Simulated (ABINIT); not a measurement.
**Geometry relaxation, with input and output: GaGe**

- system: GaGe (I-4m2, 2 atoms in the cell)
- method: Kohn-Sham DFT of a periodic cell, PBE, JTH PAW PBE v2.0, no spin polarisation (ABINIT 10.8.3)

The structure derives from a Materials Project entry. The geometry was changed: uniaxial strain of -2 %.

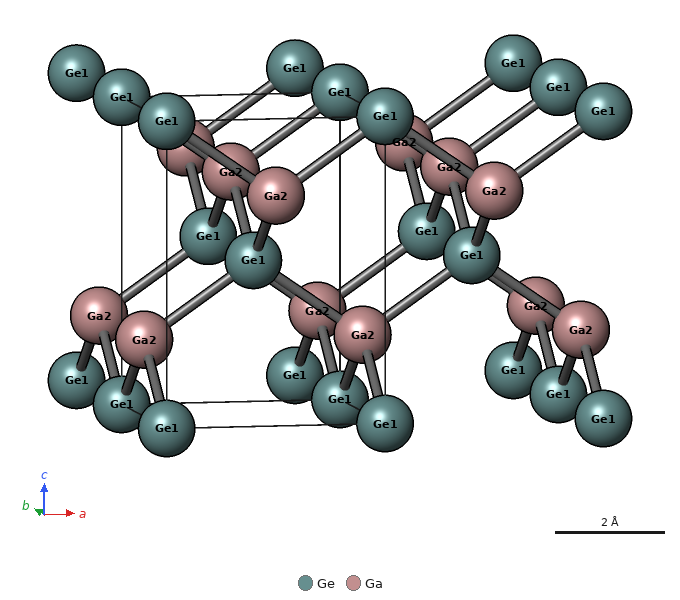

*The starting structure (ball-and-stick view of the cell 2 times as large as that of the calculation, set on its symmetry axes, repeated 2 × 2 × 1, seen slightly off an axis; atoms are numbered from 1 in the order of the input). An atom can appear more than once, as a periodic image.*

Results in brief

| quantity | value |
| --- | --- |
| outcome | converged |
| space group (tolerance 0.01 Å) | I-4m2 (119) |
| electrons treated | 27 |
| free energy | −4752.3441 eV |
| Fermi energy | 4.480 eV |
| gap on the k-point mesh | none (metallic) |
| pressure | 0.42 GPa |
| final volume | 47.70 Å³ |
| largest force (length of the vector) | under 0.001 eV/Å |
| hardware | 1 thread of Arm Neoverse V1, 24 GiB of memory available, shared host |
| wall time | 17 s |
| peak memory | 0.12 GiB |

Input file
```
# Pseudopotentials
pp_dirpath "./"
pseudos "Ge.GGA_PBE-JTH.xml, Ga.GGA_PBE-JTH.xml"

# Structure
acell 7.6673663812 7.6673663812 7.7444194535
rprim
     0.0000000000     0.7142128391     0.6999285824
     0.7142128391     0.0000000000     0.6999285824
     0.7071067812     0.7071067812     0.0000000000
ntypat 2
znucl 32 31
natom 2
typat 1 2
xred
     0.0000000000     0.0000000000     0.0000000000
     0.2500000000     0.2500000000     0.2500000000
chkprim 0
chksymtnons 0
tolsym 1.0e-6

# Plane-wave basis
ecut 22.0
pawecutdg 44.0
pawxcdev 0
pawovlp -1

# k points
kptopt 1
ngkpt 4 4 4
nshiftk 1
shiftk 0.0 0.0 0.0

# Exchange and correlation
ixc 11

# Bands and occupations
nband 18
occopt 3
tsmear 0.00183747

# SCF cycle
nstep 100
tolvrs 1.0e-9

# Output
iomode 3
prtwf 0
prtden 0
prteig 0
prtebands 0

# Relaxation
ionmov 15
ntime 60
tolmxf 0.0005
```

Run as:
```bash
abinit run.abi > log 2>&1
```

Output
```
.Version 10.8.3 of ABINIT
 Symmetries : space group I-4 m 2 (#119); Bravais tI (body-center tetrag.)
================================================================================
 Values of the parameters that define the memory need of the present run
     intxc =       0    ionmov =      15      iscf =      17    lmnmax =      18
     lnmax =       6     mgfft =      36  mpssoang =       3    mqgrid =    3001
     natom =       2  nloc_mem =       2    nspden =       1   nspinor =       1
    nsppol =       1      nsym =       8    n1xccc =       1    ntypat =       2
    occopt =       3   xclevel =       2
       mpw =        1596          nfft =       46656          nkpt =          13
 PAW method is used; the additional fine FFT grid is defined by:
   mgfftf=        48    nfftf =    110592
================================================================================
================================================================================

--------------------------------------------------------------------------------
------------- Echo of variables that govern the present computation ------------
--------------------------------------------------------------------------------
 -outvars: echo values of preprocessed input variables --------
            acell      7.6673663812E+00  7.6673663812E+00  7.7444194535E+00 Bohr
              amu      7.26100000E+01  6.97230000E+01
          chkprim           0
      chksymtnons           0
             ecut      2.20000000E+01 Hartree
           ionmov          15
              ixc          11
         kptrlatt        4    0    0      0    4    0      0    0    4
          kptrlen      3.06694655E+01
            natom           2
            nband          18
            ngfft          36      36      36
          ngfftdg          48      48      48
             nkpt          13
            nstep         100
             nsym           8
            ntime          60
           ntypat           2
           occopt           3
        pawecutdg      4.40000000E+01 Hartree
          pawovlp     -1.0000000000E+00
         pawxcdev           0
           prtden           0
        prtebands           0
           prteig           0
            prtwf           0
            rprim      0.0000000000E+00  7.1421283910E-01  6.9992858240E-01
                       7.1421283910E-01  0.0000000000E+00  6.9992858240E-01
                       7.0710678120E-01  7.0710678120E-01  0.0000000000E+00
          spgroup         119
           tolmxf      5.00000000E-04
           tolsym      1.00000000E-06
           tolvrs      1.00000000E-09
           tsmear      1.83747000E-03 Hartree
            typat      1  2
           useylm           1
           xangst      0.0000000000E+00  0.0000000000E+00  0.0000000000E+00
                       1.4489219990E+00  1.4489219990E+00  1.4199435591E+00
            xcart      0.0000000000E+00  0.0000000000E+00  0.0000000000E+00
                       2.7380657559E+00  2.7380657559E+00  2.6833044410E+00
             xred      0.0000000000E+00  0.0000000000E+00  0.0000000000E+00
                       2.5000000000E-01  2.5000000000E-01  2.5000000000E-01
            znucl       32.00000   31.00000

================================================================================

 chkinp: Checking input parameters for consistency.

================================================================================
== DATASET  1 ==================================================================

--- !DatasetInfo
iteration_state: {dtset: 1, }
dimensions: {natom: 2, nkpt: 13, mband: 18, nsppol: 1, nspinor: 1, nspden: 1, mpw: 1596, }
cutoff_energies: {ecut:  22.0, pawecutdg:  44.0, }
electrons: {nelect:   2.70000000E+01, charge:   0.00000000E+00, occopt:   3.00000000E+00, tsmear:   1.83747000E-03, }
meta: {optdriver: 0, ionmov: 15, optcell: 0, iscf: 17, paral_kgb: 0, }
...

 Exchange-correlation functional for the present dataset will be:
  GGA: Perdew-Burke-Ernzerhof functional - ixc=11
  J.P.Perdew, K.Burke, M.Ernzerhof, PRL 77, 3865 (1996)

 Real(R)+Recip(G) space primitive vectors, cartesian coordinates (Bohr,Bohr^-1):
 R(1)=  0.0000000  5.4761315  5.3666089  G(1)= -0.0913053  0.0913053  0.0931687
 R(2)=  5.4761315  0.0000000  5.3666089  G(2)=  0.0913053 -0.0913053  0.0931687
 R(3)=  5.4761315  5.4761315  0.0000000  G(3)=  0.0913053  0.0913053 -0.0931687
 Unit cell volume ucvol=  3.2186791E+02 bohr^3
 Angles (23,13,12)=  5.96670052E+01  5.96670052E+01  6.06659896E+01 degrees

 Coarse grid specifications (used for wave-functions):

 getcut: wavevector=  0.0000  0.0000  0.0000  ngfft=  36  36  36
         ecut(hartree)=     22.000   => boxcut(ratio)=   2.20159

 getcut : COMMENT -
  Note that boxcut > 2.2 ; recall that boxcut=Gcut(box)/Gcut(sphere) = 2
  is sufficient for exact treatment of convolution.
  Such a large boxcut is a waste : you could raise ecut
  e.g. ecut=   26.658581 Hartrees makes boxcut=2

 Fine grid specifications (used for densities):

 getcut: wavevector=  0.0000  0.0000  0.0000  ngfft=  48  48  48
         ecut(hartree)=     44.000   => boxcut(ratio)=   2.07568

--- Pseudopotential description ------------------------------------------------
- pspini: atom type   1  psp file is ./Ge.GGA_PBE-JTH.xml
 Pseudopotential format is: paw10
 basis_size (lnmax)=  6 (lmn_size= 18), orbitals=   0   0   1   1   2   2
 Spheres core radius: rc_sph= 2.30476891
 Shapefunction is SIN type: shapef(r)=[sin(pi*r/rshp)/(pi*r/rshp)]**2
 Radius for shape functions =  1.99988291
 Compensation charge density is not taken into account in XC energy/potential

- pspini: atom type   2  psp file is ./Ga.GGA_PBE-JTH.xml
 Pseudopotential format is: paw10
 basis_size (lnmax)=  6 (lmn_size= 18), orbitals=   0   0   1   1   2   2
 Spheres core radius: rc_sph= 2.10359248
 Shapefunction is BESSEL type: shapef(r,l)=aa(1,l)*jl(q(1,l)*r)+aa(2,l)*jl(q(2,l)*r)
 Radius for shape functions =  1.80829011
 Compensation charge density is not taken into account in XC energy/potential

   1.18479148E+03                                ecore*ucvol(ha*bohr**3)
--------------------------------------------------------------------------------

================================================================================

=== [ionmov=15] Fast inertial relaxation engine
================================================================================

--- Iteration: ( 1/60) Internal Cycle: (1/1)
--------------------------------------------------------------------------------

---SELF-CONSISTENT-FIELD CONVERGENCE--------------------------------------------

--- !BeginCycle
iteration_state: {dtset: 1, itime: 1, icycle: 1, }
solver: {iscf: 17, nstep: 100, nline: 4, wfoptalg: 10, }
tolerances: {tolvrs: 1.00E-09, }
...

     iter   Etot(hartree)      deltaE(h)  residm     nres2
 ETOT  1  -174.24466973663    -1.742E+02 2.147E+00 2.364E+00
 ETOT  2  -174.64753335990    -4.029E-01 9.892E-02 4.001E-01
 ETOT  3  -174.64562192241     1.911E-03 2.000E-02 9.904E-02
 ETOT  4  -174.64535933087     2.626E-04 6.512E-03 1.290E-02
 ETOT  5  -174.64540019974    -4.087E-05 8.323E-04 2.461E-03
 ETOT  6  -174.64541749615    -1.730E-05 3.120E-04 5.631E-04
 ETOT  7  -174.64542297125    -5.475E-06 1.906E-04 8.101E-05
 ETOT  8  -174.64542276125     2.100E-07 5.326E-06 9.624E-06
 ETOT  9  -174.64542279745    -3.620E-08 8.708E-06 2.530E-07
 ETOT 10  -174.64542280202    -4.568E-09 3.076E-07 2.224E-08
 ETOT 11  -174.64542280230    -2.860E-10 9.079E-08 2.332E-09
 ETOT 12  -174.64542280230     4.889E-12 5.409E-08 3.942E-10

 At SCF step   12       nres2   =  3.94E-10 < tolvrs=  1.00E-09 =>converged.

 Cartesian components of stress tensor (hartree/bohr^3)
  sigma(1 1)= -3.14813628E-05  sigma(3 2)=  5.20982590E-13
  sigma(2 2)= -3.14813628E-05  sigma(3 1)=  5.20982871E-13
  sigma(3 3)=  2.01999742E-05  sigma(2 1)= -1.02112861E-12

--- !ResultsGS
iteration_state: {dtset: 1, itime: 1, icycle: 1, }
comment   : Summary of ground state results
lattice_vectors:
- [  0.0000000,   5.4761315,   5.3666089, ]
- [  5.4761315,   0.0000000,   5.3666089, ]
- [  5.4761315,   5.4761315,   0.0000000, ]
lattice_lengths: [   7.66737,    7.66737,    7.74442, ]
lattice_angles: [ 59.667,  59.667,  60.666, ] # degrees, (23, 13, 12)
lattice_volume:   3.2186791E+02
convergence: {deltae:  4.889E-12, res2:  3.942E-10, residm:  5.409E-08, diffor: null, }
etotal    :  -1.74645423E+02
entropy   :   0.00000000E+00
fermie    :   1.64647501E-01
cartesian_stress_tensor: # hartree/bohr^3
- [ -3.14813628E-05,  -1.02112861E-12,   5.20982871E-13, ]
- [ -1.02112861E-12,  -3.14813628E-05,   5.20982590E-13, ]
- [  5.20982871E-13,   5.20982590E-13,   2.01999742E-05, ]
pressure_GPa:   4.1937E-01
xred      :
- [  0.0000E+00,   0.0000E+00,   0.0000E+00, Ge]
- [  2.5000E-01,   2.5000E-01,   2.5000E-01, Ga]
cartesian_forces: # hartree/bohr
- [  3.54028123E-27,  -3.54028123E-27,  -1.08375956E-26, ]
- [ -3.54028123E-27,   3.54028123E-27,   1.08375956E-26, ]
force_length_stats: {min:   1.19382017E-26, max:   1.19382017E-26, mean:   1.19382017E-26, }
...

 Integrated electronic density in atomic spheres:
 ------------------------------------------------
 Atom  Sphere_radius  Integrated_density
    1        2.30477         12.31473980
    2        2.10359         11.05007790

---OUTPUT-----------------------------------------------------------------------

 Cartesian coordinates (xcart) [bohr]
  0.00000000000000E+00  0.00000000000000E+00  0.00000000000000E+00
  2.73806575589095E+00  2.73806575589095E+00  2.68330444096737E+00
 Reduced coordinates (xred)
  0.00000000000000E+00  0.00000000000000E+00  0.00000000000000E+00
  2.50000000000000E-01  2.50000000000000E-01  2.50000000000000E-01
 Cartesian forces (fcart) [Ha/bohr]; max,rms= 1.08376E-26 6.89252E-27 (free atoms)
  3.54028123062207E-27 -3.54028123062207E-27 -1.08375956026754E-26
 -3.54028123062207E-27  3.54028123062207E-27  1.08375956026754E-26
 Gradient of E wrt nuclear positions in reduced coordinates (gred)
  7.75481824268463E-26  3.87740912134232E-26 -6.11637044728299E-43
 -7.75481824268463E-26 -3.87740912134232E-26 -1.19914978988510E-42
 Cartesian velocities (vel) [bohr*Ha/hbar]; max,rms= 0.00000E+00 0.00000E+00 (free atoms)
  0.00000000000000E+00  0.00000000000000E+00  0.00000000000000E+00
  0.00000000000000E+00  0.00000000000000E+00  0.00000000000000E+00
 Kinetic energy of ions (ekin) [Ha]=  0.00000000000000E+00
 Scale of Primitive Cell (acell) [bohr]
  7.66736638120000E+00  7.66736638120000E+00  7.74441945350000E+00
 Real space primitive translations (rprimd) [bohr]
  0.00000000000000E+00  5.47613151153675E+00  5.36660888193473E+00
  5.47613151153675E+00  0.00000000000000E+00  5.36660888193473E+00
  5.47613151202705E+00  5.47613151202705E+00  0.00000000000000E+00
 Total energy (etotal) [Ha]= -1.74645422802300E+02

 At Broyd/MD step   1, gradients are converged :
  max grad (force/stress) = 1.0838E-26 < tolmxf= 5.0000E-04 ha/bohr (free atoms)

================================================================================

 ----iterations are completed or convergence reached----

 Mean square residual over all n,k,spin=   39.187E-11; max=  54.087E-09
 reduced coordinates (array xred) for    2 atoms
       0.000000000000      0.000000000000      0.000000000000
       0.250000000000      0.250000000000      0.250000000000
 rms dE/dt=  5.5340E-26; max dE/dt=  7.7548E-26; dE/dt below (all hartree)
    1       0.000000000000      0.000000000000      0.000000000000
    2      -0.000000000000      0.000000000000      0.000000000000

 cartesian coordinates (angstrom) at end:
    1      0.00000000000000     0.00000000000000     0.00000000000000
    2      1.44892199898842     1.44892199898842     1.41994355911144

 cartesian forces (hartree/bohr) at end:
    1      0.00000000000000    -0.00000000000000    -0.00000000000000
    2     -0.00000000000000     0.00000000000000     0.00000000000000
 frms,max,avg= 6.8925240E-27 1.0837596E-26   0.000E+00  0.000E+00  0.000E+00 h/b

 cartesian forces (eV/Angstrom) at end:
    1      0.00000000000000    -0.00000000000000    -0.00000000000000
    2     -0.00000000000000     0.00000000000000     0.00000000000000
 frms,max,avg= 3.5442783E-25 5.5729157E-25   0.000E+00  0.000E+00  0.000E+00 e/A
 length scales=  7.667366381200  7.667366381200  7.744419453500 bohr
              =  4.057395553822  4.057395553822  4.098170283686 angstroms
 Fermi (or HOMO) energy (hartree) =   0.16465   Average Vxc (hartree)=  -0.32650
 Eigenvalues (hartree) for nkpt=  13  k points:
 kpt#   1, nband= 18, wtk=  0.01563, kpt=  0.0000  0.0000  0.0000 (reduced coord)
  -0.72451   -0.72451   -0.72415   -0.72390   -0.72339   -0.37378   -0.37378   -0.37353
  -0.37159   -0.37130   -0.23687    0.21642    0.21642    0.22096    0.23729    0.31487
   0.31733    0.31733
      occupation numbers for kpt#   1
   2.00000    2.00000    2.00000    2.00000    2.00000    2.00000    2.00000    2.00000
   2.00000    2.00000    2.00000    0.00000    0.00000    0.00000    0.00000    0.00000
   0.00000    0.00000
 prteigrs : prtvol=0 or 1, do not print more k-points.

--- !EnergyTerms
iteration_state     : {dtset: 1, itime: 1, icycle: 1, }
comment             : Components of total free energy in Hartree
kinetic             :  1.13926798865747E+01
hartree             :  4.91222854914470E+01
xc                  : -3.89823091448513E+00
Ewald energy        : -9.03366940369365E+01
psp_core            :  3.68098665424394E+00
local_psp           : -1.42144863895251E+02
PAW spherical_terms : -2.46105996034856E+00
internal            : -1.74644896774755E+02
'-kT*entropy'       : -5.30609214177478E-04
total_energy        : -1.74645427383970E+02
total_energy_eV     : -4.75234418063962E+03
...

--- !EnergyTermsDC
iteration_state     : {dtset: 1, itime: 1, icycle: 1, }
comment             : '"Double-counting" decomposition of free energy'
band_energy         : -1.09864071170341E+01
Ewald energy        : -9.03366940369365E+01
psp_core            :  3.68098665424394E+00
xc_dc               : -4.81038129422623E+01
PAW spherical_terms : -2.88989647510966E+01
internal            : -1.74644892193086E+02
'-kT*entropy'       : -5.30609214177478E-04
total_energy_dc     : -1.74645422802300E+02
total_energy_dc_eV  : -4.75234405596604E+03
...

--- !EnergyTermsWithPAWCore
iteration_state     : {dtset: 1, itime: 1, icycle: 1, }
comment             : 'Components of total free energy, including PAW core contributions'
Total energy        : -4.04303001818074E+03
Total energy DC     : -4.04303001359907E+03
Total energy (eV)   : -1.10016451428812E+05
Total energy DC (eV): -1.10016451304138E+05
...

 Cartesian components of stress tensor (hartree/bohr^3)
  sigma(1 1)= -3.14813628E-05  sigma(3 2)=  5.20982590E-13
  sigma(2 2)= -3.14813628E-05  sigma(3 1)=  5.20982871E-13
  sigma(3 3)=  2.01999742E-05  sigma(2 1)= -1.02112861E-12

-Cartesian components of stress tensor (GPa)         [Pressure=  4.1937E-01 GPa]
- sigma(1 1)= -9.26213672E-01  sigma(3 2)=  1.53278370E-08
- sigma(2 2)= -9.26213672E-01  sigma(3 1)=  1.53278453E-08
- sigma(3 3)=  5.94303758E-01  sigma(2 1)= -3.00426408E-08

== END DATASET(S) ==============================================================
================================================================================

 -outvars: echo values of variables after computation  --------
            acell      7.6673663812E+00  7.6673663812E+00  7.7444194535E+00 Bohr
           etotal     -1.7464542280E+02
            fcart      3.5402812306E-27 -3.5402812306E-27 -1.0837595603E-26
                      -3.5402812306E-27  3.5402812306E-27  1.0837595603E-26
            rprim      0.0000000000E+00  7.1421283910E-01  6.9992858240E-01
                       7.1421283910E-01  0.0000000000E+00  6.9992858240E-01
                       7.0710678120E-01  7.0710678120E-01  0.0000000000E+00
           strten     -3.1481362820E-05 -3.1481362820E-05  2.0199974156E-05
                       5.2098259040E-13  5.2098287083E-13 -1.0211286052E-12
           xangst      0.0000000000E+00  0.0000000000E+00  0.0000000000E+00
                       1.4489219990E+00  1.4489219990E+00  1.4199435591E+00
             xred      0.0000000000E+00  0.0000000000E+00  0.0000000000E+00
                       2.5000000000E-01  2.5000000000E-01  2.5000000000E-01
 Calculation completed.
```
